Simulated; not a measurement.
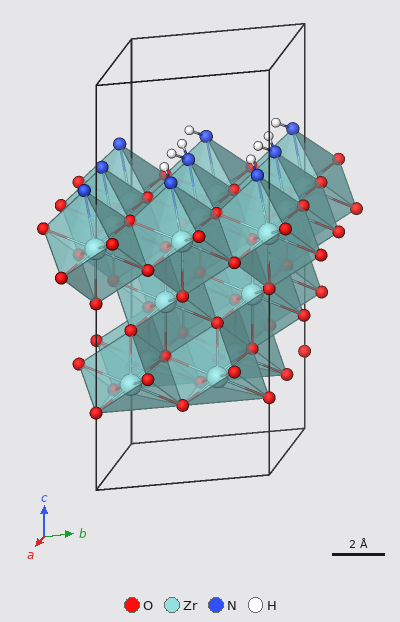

Fig. 1: The structure (polyhedral view of the 2 × 2 repeat of the cell, with the vacuum cut short, seen slightly off an axis; polyhedra are completed across the faces of the cell).

# Zr₃H₂NO₆: single-point calculation

Zr₃H₂NO₆ (slab, 12 atoms in the cell), computed with DFT PBE, scalar-relativistic, plane waves, PAW, spin-polarised.

The structure derives from an entry of the Crystallography Open Database. It belongs to a series of runs on one base structure; here: NH2 at a bridge Zr-O site, density for the difference. Figures and captions count atoms from 1; the log counts them from 0 in places.

**Input file**
```yaml
crystal:
  lattice:
    - [3.58503138, 0.0, 0.0]
    - [-1.79251569, 3.10472825, 0.0]
    - [0.0, 0.0, 27.4317661885]
  atoms:
    - { symbol: O, position: [0.0, 0.0, 0.3280867859] }
    - { symbol: Zr, position: [0.66666667, 0.33333333, 0.3547635785] }
    - { symbol: O, position: [0.33333333, 0.66666667, 0.3814403711] }
    - { symbol: O, position: [0.66666667, 0.33333333, 0.434793947] }
    - { symbol: Zr, position: [0.3332990092, 0.666753674, 0.4619109653] }
    - { symbol: O, position: [-0.0001461889, -0.0002399509, 0.4894973455] }
    - { symbol: O, position: [0.333309202, 0.6669674536, 0.5429897416] }
    - { symbol: Zr, position: [-0.0034503117, -0.0082960467, 0.5706915743] }
    - { symbol: O, position: [0.6615301714, 0.3237854034, 0.5968603644], spin: 0.28 }
    - { symbol: "N", position: [0.9187837174, 0.8471123372, 0.6561227138], spin: 0.2 }
    - { symbol: H, position: [0.6155554151, 0.7098460289, 0.6708551108] }
    - { symbol: H, position: [0.0504590513, 0.6784508317, 0.6715763185] }
basis:
  ecutwfc: 600.0
  fft_grid_basis: typed
kpoints:
  mp_grid: { grid: [9, 9, 1] }
hamiltonian:
  xc: pbe
  pseudopotentials: { kind: paw }
scf:
  occupations: { method: gaussian, width: 0.05 }
output:
  forces: true
  eigenvalues: true
  populations: true
  write_density: true
  volumetric_format: npy
  bader: true
efield:
  axis: 3
  dipole_correction: true
  ramp_width: 0.04
magnetization:
  spin_polarized: true
checkpoint:
  read: start.run
  write: ck
  compress: false
  write_wavefunctions: false
  write_every: 100000
```

Hardware: 2 threads of Intel Xeon @ 2.50GHz (Skylake/Cascade Lake), 64 GiB of memory available, shared host.

Launched with:
```bash
dft run input.yaml --threads 2 --pin off --max-ram 4423MiB --backend cpu --events-out ev --progress --plain --runs-dir out
```

**The program's output**
```
Warning: checkpoint.read: spin seed differs: saved 39c098325556…, current 5182fb97c68d…; the loaded state replaces the seed-built initial guess (but the starting_ns of a DFT+U solve that opens without the state's occupation matrices), so the run may converge into the producing seed's basin, or, where the symmetry group that follows from this deck's starting moments and starting_ns does not hold the saved magnetisation, lose that magnetisation at its first build. Where atoms have moved since the state was saved, this difference can also decide whether moments are moved with them. A self-consistent run of this deck without the state starts from its starting moments and, under a DFT+U term, its starting_ns
Engine: dft, x86_64-unknown-linux-gnu
Pseudopotentials: kind: paw
Pseudopotential: O, paw, valence charge 6, recommended cutoff 420 eV (normal), O.paw
Pseudopotential: Zr, paw, valence charge 12, recommended cutoff 420 eV (normal), Zr.paw
Pseudopotential: N, paw, valence charge 5, recommended cutoff 420 eV (normal), N.paw
Pseudopotential: H, paw, valence charge 1, recommended cutoff 420 eV (normal), H.paw
Functional definition: PBE
  parameter kappa = 0.804
  parameter beta = 0.06672455060314922
  exchange = pbe_x(kappa = kappa, mu = beta*pi^2/3)
  correlation = pbe_c(beta = beta)
Crystal: 12 atoms, lattice volume = 305.331 Å³
Basis set: ecut = 600 eV, 10111 PW (Γ), exchange–correlation on 60×60×450 points (8 copies of the dense FFT grid, shifted against one another)
Bands: 52, of which v1, the nominal top of the filled ones, is band 40 counted from 1 (39 counted from 0)
Symmetry: 1 space group operations
k-points: 41 of 81 (time reversal used)
Non-local potential: O, projectors of the file, l = 0: 2, l = 1: 2, l = 2: 1
Non-local potential: Zr, projectors of the file, l = 0: 3, l = 1: 2, l = 2: 2, l = 3: 2
Non-local potential: N, projectors of the file, l = 0: 2, l = 1: 2, l = 2: 1
Non-local potential: H, projectors of the file, l = 0: 2, l = 1: 1
PAW form: soft (Blöchl's): semilocal exchange-correlation on the pseudo side does not see the compensation charge
PAW one-centre angular grid: O, 110 points (default); XC on 64 Gauss nodes
PAW one-centre angular grid: Zr, 590 points (default); XC on 64 Gauss nodes
PAW one-centre angular grid: N, 110 points (default); XC on 64 Gauss nodes
PAW one-centre angular grid: H, 110 points (default); XC on 64 Gauss nodes
Initial density: read from a saved state, or passed on in memory by an earlier SCF of this step, an earlier step, the calling program or the single point that the run made first
Stability of the state it starts from, as read at its close in the collinear treatment: not read, because the mixer in use, unlike msr1, does not test its closes by its own steps (another_mixer); its run was given moments
Starting moments: Σ|m| = 0.48 μB on 2 of 12 sites; this step starts from the density that it was given
Initial wavefunctions: pseudopotential atomic-orbital guess
Functional: x = pbe(κ = 0.804, μ = 0.2195149727645171), c = pbe(β = 0.06672455060314922)
iter 1 solved again at ethr=2.79e-7 eV; its pass at ethr=3.10e-3 eV (dr2=2.21e-4 eV) is discarded
SCF iter   1: F=—  HF=-16385.095190 eV  |F-HF|=—  |Δ(HF+E_count)|=         —  Δρ=1.03e-6 (↑1.02e-6 ↓1.03e-6)  dr2=9.32e-9  dr2_m=9.35e-11  M=1.000 μB ∫|m|=1.078 μB  β_m=1.20  ethr=2.79e-7  p=0.092 e·Å  D=5.45e-2 V/Å  ΔV_dip=-1.50 eV  dr2_dipole=2.15e-12  V_vac-E_F(+/−)=4.27/5.77 eV  ⟨swp⟩=4.4  Hψ=33414  notcnv=0
efield: sawtooth ramp at fractional position 0.9800 (handed on by an earlier solve), width 0.0400; the density the first Hamiltonian is built on has a dipole p = 0.092 e·Å; the dipole correction subtracts the counter field D = 5.45e-2 V/Å, which shifts the + side's vacuum level by -1.50 eV against the − side's; the planar-averaged density in the ramp window peaks in size at 1.1e-6 e/Å³
eigensolver tolerance schedule: the retry pair's looser diagonalisation over-reported the residual by 23665.68 of it (diagonalisation noise at an unbounded share of the residual, at the tolerance the schedule requests for it); recorded, not acted on — ethr = c·dr2/N_el stays at c = 1.0e-1
preconditioner: auto → Resta (q_TF=auto, 2.178 Å⁻¹)  ε∞=2.3  [insulator: Δε(μ)=1.089 eV  Ē_g=16.107 eV  σ=0.050 eV  W_gap=1.00  n_scr=60 (ndim 8)  ℏωp=18.2 eV  f_vac=0.575  D(μ)=0.00/eV (n_scr^D=0)  ε∞_Penn≈2.3  vacuum switching on, ρ_ref=1.9e-2 e/Å³]
spin=Collinear: Resta preconditioning applied to the charge; magnetization (m = ρ↑ − ρ↓) channel mixes plain (no charge-response kernel on spin).
SCF iter   2: F=—  HF=-16385.094604 eV  |F-HF|=—  |Δ(HF+E_count)|=   5.86e-4  Δρ=7.75e-7 (↑7.27e-7 ↓7.75e-7)  dr2=5.50e-9  dr2_m=3.00e-11  M=1.000 μB ∫|m|=1.078 μB  β_m=0.33  ethr=1.18e-11  p=0.092 e·Å  D=5.45e-2 V/Å  ΔV_dip=-1.50 eV  dr2_dipole=3.52e-13  V_vac-E_F(+/−)=4.27/5.77 eV  ⟨swp⟩=12.4  Hψ=20753  notcnv=0
density mixer auto → msr1: gapped (density of states about μ 0.22 of a free-electron gas's, 60 screened modes)
SCF iter   3: F=-16385.094604 eV  HF=-16385.094604 eV  |F-HF|=1.36e-9  |Δ(HF+E_count)|=  7.86e-10  Δρ=4.36e-7 (↑4.21e-7 ↓4.36e-7)  dr2=2.01e-9  dr2_m=1.20e-11  M=1.000 μB ∫|m|=1.078 μB  ethr=6.96e-12  p=0.092 e·Å  D=5.45e-2 V/Å  ΔV_dip=-1.50 eV  dr2_dipole=4.81e-12  V_vac-E_F(+/−)=4.27/5.77 eV  ⟨swp⟩=1.0  Hψ=10806  notcnv=0
SCF 1 converged in 3 iterations: F = -16385.094604 eV  dr2 = 2.01e-9
  greatest PAW one-centre occupation: 0.995 electrons in one spin orbital (limit 2), on the Zr atom at site 7 (counted from 0), in its partial waves of l = 0
SCF converged after 3 iterations
Magnetization: 1.0000 μB (40.0000 up, 39.0000 down)
Absolute magnetization: 1.0784 μB (∫|ρ↑−ρ↓|, with the PAW one-centre terms)
Spin contamination: 0.0044 ħ² per cell (⟨S²⟩ above its minimum at these occupations)
Per-site moments (μB) at R_I (Å): [(0.0001789902083718923, 0.9055919411040607), (1.372119842909133e-5, 0.9055919221269925), (0.0007523956753259357, 0.9055919411040608), (0.0014612988468032378, 0.9055919221269925), (7.238364398754753e-5, 0.9071597190517272), (0.006902947321763214, 0.9088159290575542), (0.036634357520203206, 0.9033542922684503), (0.0009883393010205472, 0.9016522896581949), (0.25710679105635464, 0.9016522896581949), (0.18573835011943796, 0.42314609204191583), (-0.002442040916502318, 0.42314609204191583), (-0.002202014778546559, 0.42340929126536525)]
Free energy (F): -16385.094604 eV
Harris-Foulkes:  -16385.094604 eV  (|F-HF|=1.36e-9)
Internal energy: -16385.094604 eV  (E = F + TS)
E sigma→0 (E₀):  -16385.094604 eV
Fermi energy:    1.152434 eV
Dipole field:    D = 0.054544 V/Å  (p = 0.092035 e·Å, saw-weighted, corrected)
Work function:   Φ+ = 4.2702 eV   Φ− = 5.7664 eV
Levels:          The Fermi level and band energies are counted from a zero that moves with the ramp; work functions are not
--- Per-component energies (eV) ---
  E_band       = -1050.777197
  E_kinetic    = 2211.247054
  E_local      = -99285.794504  (includes V_loc(G=0)·N_el)
  E_nonlocal   = 564.572078
  E_hartree    = 48584.686116
  E_xc         = -1010.199420
  E_vxc        = -1242.825002  (∫ρ·V_xc dr)
  E_paw        = -9934.367964  (= ΣΔE_a)
  E_vpaw       = -469.731880  (= ΣTr[D̂ρ^β])
  E_aug_tail   = 0.003532  (compensation charges beyond the density's cutoff)
  E_efield     = 0.002510  (sawtooth field / dipole correction)
  E_vefield    = 2.378874  (∫n·V_field dr)
  E_ewald      = 42484.755994
  E_smearing   = -0.000000  (= −TS)
  E_closure    = -0.000000  (closes the sum)
  Σ components = -16385.094604   (vs F -16385.094604, Δ=0.00e0)
--- Forces (eV/Å), atoms counted from 1 ---
  atom   1  O     -0.00007197     0.00155655    -0.82607814
  atom   2  Zr     0.00006501    -0.00156779     0.67605415
  atom   3  O     -0.00031301     0.00156811     0.43783474
  atom   4  O     -0.00113140    -0.00271136    -0.28973597
  atom   5  Zr     0.00058998     0.00079561     0.00288928
  atom   6  O     -0.00055825    -0.00025475    -0.01249979
  atom   7  O     -0.00138102     0.00891284    -0.01364895
  atom   8  Zr     0.00086322    -0.01414228     0.03299463
  atom   9  O      0.00047144     0.00660704    -0.01078194
  atom  10  N      0.00545867    -0.00284538    -0.00062302
  atom  11  H     -0.00279472    -0.00025759     0.00272311
  atom  12  H     -0.00122135     0.00230749     0.00086876
  max |Σ_I F_I| component: 3.15e-5 eV/Å
--- Band table (eV; the first three rows and the last of 82) ---
  k-point 0 ↑: bands = ["-47.5381", "-47.4623", "-47.4556", "-25.9115", "-25.6344", "-25.4211", "-25.4205", "-25.4190", "-25.3326", "-25.3131", "-25.2569", "-25.2569", "-17.4102", "-16.9010", "-16.4904", "-15.6177", "-15.4325", "-14.8599", "-14.7459", "-4.9330", "-4.5031", "-4.4543", "-4.2762", "-4.0049", "-3.9223", "-3.5997", "-3.5827", "-3.2719", "-2.4571", "-1.6543", "-1.3342", "-0.9735", "-0.9242", "-0.8528", "-0.6202", "-0.3354", "-0.3130", "0.0483", "0.1059", "0.3216", "4.1114", "4.1553", "4.3317", "4.4415", "4.5153", "4.5728", "4.5857", "5.5123", "5.7337", "6.5303", "6.6848", "7.1346"]
  k-point 1 ↑: bands = ["-47.5340", "-47.4586", "-47.4521", "-25.8927", "-25.6454", "-25.4716", "-25.4362", "-25.4318", "-25.3734", "-25.3428", "-25.3178", "-25.2671", "-17.2599", "-16.7681", "-16.3627", "-15.6731", "-15.4966", "-14.8945", "-14.8316", "-4.9721", "-4.3465", "-4.3371", "-4.2028", "-3.9215", "-3.7869", "-3.5771", "-3.4132", "-3.0648", "-2.3096", "-2.0950", "-1.8294", "-1.1402", "-1.1303", "-0.7529", "-0.5118", "-0.3698", "-0.2229", "0.0554", "0.0754", "0.3534", "4.2143", "4.2516", "4.4879", "4.5080", "4.5434", "4.7073", "4.7904", "5.6402", "5.9262", "6.6501", "6.8168", "7.2265"]
  k-point 2 ↑: bands = ["-47.5235", "-47.4492", "-47.4433", "-25.8561", "-25.7341", "-25.5783", "-25.5183", "-25.4940", "-25.4602", "-25.3908", "-25.3686", "-25.2928", "-16.8923", "-16.4566", "-16.0841", "-15.8175", "-15.6341", "-15.0260", "-14.9083", "-5.0637", "-4.1801", "-4.0648", "-4.0176", "-3.7763", "-3.4434", "-3.3024", "-2.9625", "-2.9396", "-2.6835", "-2.4444", "-1.8254", "-1.4913", "-1.3673", "-0.9127", "-0.5734", "-0.2845", "-0.2237", "-0.0502", "0.0841", "0.4187", "4.4035", "4.4743", "4.6606", "4.7777", "4.7934", "5.0160", "5.0892", "5.7709", "6.4621", "6.9012", "7.2560", "7.4621"]
  k-point 40 ↓: bands = ["-47.5053", "-47.4324", "-47.4280", "-25.9702", "-25.8822", "-25.7790", "-25.6263", "-25.5262", "-25.4999", "-25.4432", "-25.4205", "-25.3668", "-16.4042", "-16.0589", "-15.8666", "-15.7131", "-15.4271", "-15.0265", "-13.9624", "-5.9993", "-4.5776", "-3.8219", "-3.5736", "-3.3554", "-3.2566", "-2.9477", "-2.4670", "-2.3730", "-1.9756", "-1.8129", "-1.4997", "-1.2820", "-1.1995", "-0.8020", "-0.5757", "-0.4953", "-0.2877", "-0.0676", "0.3533", "1.9349", "4.5441", "4.6536", "4.8022", "4.9560", "5.0278", "5.2261", "5.7886", "6.6989", "6.9239", "6.9702", "7.4189", "7.5714"]
--- Löwdin populations: 12 sites ---
  site symbol       q [e]    m [muB]
     0      O      6.7417     0.0002
     1     Zr     10.4710     0.0000
     2      O      6.6862     0.0009
     3      O      6.6725     0.0015
     4     Zr     10.5195    -0.0004
     5      O      6.6880     0.0071
     6      O      6.6852     0.0385
     7     Zr     10.5198    -0.0124
     8      O      6.6266     0.2748
     9      N      5.5629     0.7190
    10      H      0.7125    -0.0154
    11      H      0.7134    -0.0154
  spilling = 0.005072 (of n_electrons = 79.000000)
--- Bader charges: 12 sites ---
  site symbol  charge [e]  shift [e]    m [muB]
     0      O     -1.3114     0.0002     0.0002
     1     Zr      2.6044     0.0005     0.0000
     2      O     -1.3091     0.0003     0.0008
     3      O     -1.2975     0.0003     0.0015
     4     Zr      2.6291     0.0007     0.0002
     5      O     -1.3079     0.0004     0.0071
     6      O     -1.3007     0.0003     0.0383
     7     Zr      2.6171     0.0007     0.0018
     8      O     -1.1396     0.0002     0.2668
     9      N     -0.8739     0.0083     0.6861
    10      H      0.3448     0.0042    -0.0013
    11      H      0.3447     0.0042    -0.0014
  estimated error of the sums over rays = 4.2e-4 e
```

**File populations.tsv**
```
# site	symbol	l	j	q_up	q_dn
# orbitals = lowdin
# n_electrons = 79.000000
# spilling = 0.005072
0	O	0_2S	-	0.879685	0.879681
0	O	1_2P	-	2.491290	2.491095
1	Zr	0_4S	-	0.980850	0.980850
1	Zr	0_5S	-	0.200511	0.200521
1	Zr	1_4P	-	2.991509	2.991505
1	Zr	2_4D	-	1.062625	1.062611
2	O	0_2S	-	0.860654	0.860626
2	O	1_2P	-	2.482895	2.482071
3	O	0_2S	-	0.859651	0.859590
3	O	1_2P	-	2.477344	2.475872
4	Zr	0_4S	-	0.976818	0.976829
4	Zr	0_5S	-	0.210111	0.210236
4	Zr	1_4P	-	2.991863	2.991810
4	Zr	2_4D	-	1.080786	1.081060
5	O	0_2S	-	0.861521	0.861335
5	O	1_2P	-	2.486033	2.479110
6	O	0_2S	-	0.863177	0.861999
6	O	1_2P	-	2.498681	2.461337
7	Zr	0_4S	-	0.979030	0.978587
7	Zr	0_5S	-	0.209196	0.212991
7	Zr	1_4P	-	2.992755	2.991374
7	Zr	2_4D	-	1.072717	1.083193
8	O	0_2S	-	0.890229	0.877653
8	O	1_2P	-	2.560471	2.298252
9	N	0_2S	-	0.754393	0.736116
9	N	1_2P	-	2.386545	1.685828
10	H	0_1S	-	0.348549	0.363954
11	H	0_1S	-	0.348995	0.364364
```

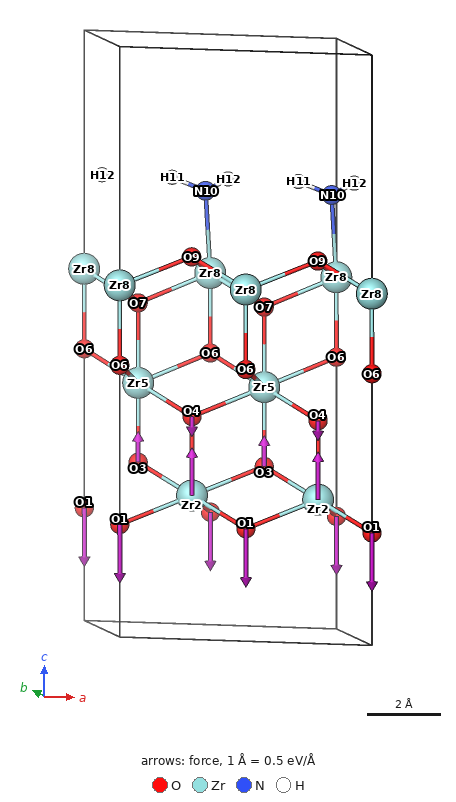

Fig. 2: Forces on the atoms as pink arrows (ball-and-stick view of the 2 × 1 repeat of the cell, with the vacuum cut short, seen slightly off an axis; atoms are numbered from 1 in the order of the input); the smallest are left out. The largest act on O1 (0.83 eV/Å); Zr2 (0.68 eV/Å); O3 (0.44 eV/Å); O4 (0.29 eV/Å). The geometry is not a stationary point of this energy.

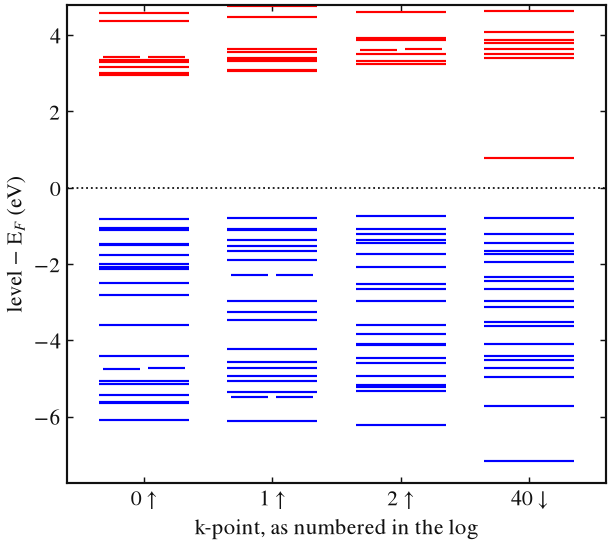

Fig. 3: Kohn–Sham levels near the Fermi level (dotted) at the few k-points that the log prints; levels within 0.02 eV of each other stand side by side. Among these points the highest filled and lowest empty levels are 1.52 eV apart; the gap on the full mesh, 1.09 eV, has an edge at a point that isn't printed.

**Results in brief**

| quantity | value |
| --- | --- |
| outcome | converged |
| electrons treated | 79 |
| free energy | −16385.0946 eV |
| work function, top face | 4.27 eV |
| work function, bottom face | 5.77 eV |
| Fermi energy | 1.152 eV |
| gap on the k-point mesh | 1.09 eV |
| net moment of the cell | 1.00 μB |
| integrated absolute moment | 1.08 μB |
| work function (upper face) | 4.27 eV |
| largest force (length of the vector) | 0.826 eV/Å |
| wall time | 3.5 min (CPU time 7 min) |
| peak memory | 1.8 GiB |

**Remarks**

Warnings of the run: the state was not tested for a lower one.
